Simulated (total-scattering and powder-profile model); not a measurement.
# Pair distribution function of SrRu₂As₂

SrRu₂As₂ in the tetragonal space group I4/mmm, a = 4.175 Å and c = 11.401 Å (computed by DFT). The reduced pair distribution function G(r) below was computed from this structure for neutrons, with data up to Q = 25 Å⁻¹.

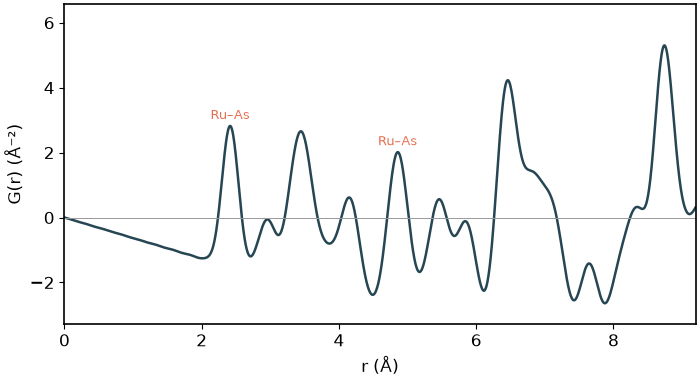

Ru–As pairs make the first peak, at 2.41 Å. In the structure Ru has four As neighbours at 2.42 Å. Next come Ru–Ru pairs at 2.95 Å. Below the first distance there are no pairs, so G(r) falls along −4πρ₀r, here with ρ₀ = 0.050 atoms/Å³.
